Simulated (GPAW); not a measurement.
# The band structure of HfSeS

HfSeS, trigonal, space group P3m1 (No. 156); a = 3.702 Å and c = 6.283 Å. These bands were taken from an LDA calculation by GPAW (a plane-wave cutoff of 450 eV). Dots are the computed points. Zero is the top of the valence band.

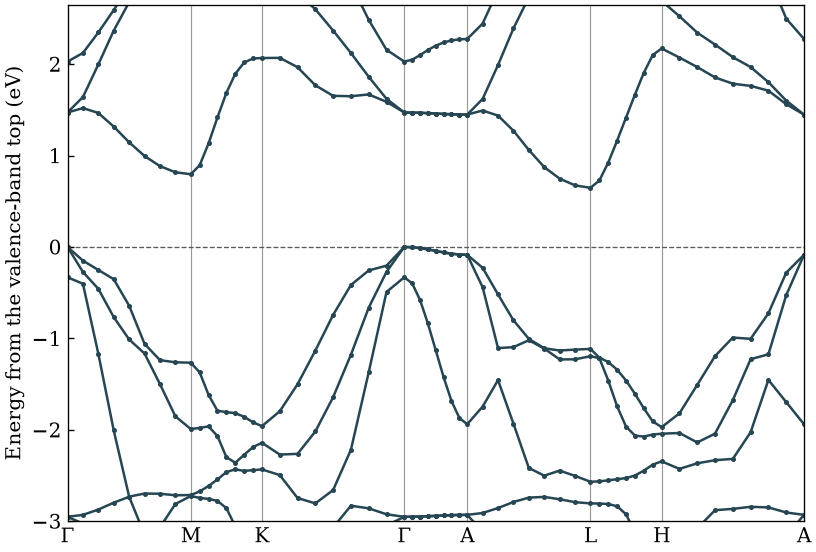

**Where on the path does the valence band peak?** At Γ.

**Where does the lowest empty state lie?** At L.

**Is the gap on this path direct, and how large is it?** Indirect, 0.65 eV; the smallest vertical gap is 1.47 eV.

The run leaves out spin–orbit coupling, which for Hf splits and shifts bands noticeably. Whether HfSeS takes this structure at room conditions isn't tested here.

Wall times in the study that this comes from, which may hold more runs than are used here (GPAW, LDA, HfSeS, 3 atoms, cutoff 450 eV), all on 4 MPI ranks of Arm Neoverse V2, shared host:

| run | k-mesh | wall time |
| --- | --- | --- |
| SCF | 6×6×4 | 4.8 s |
| bands | – | 8.2 s |

Each time is that of one step. Some steps read the files of earlier runs, which need not all be listed here.
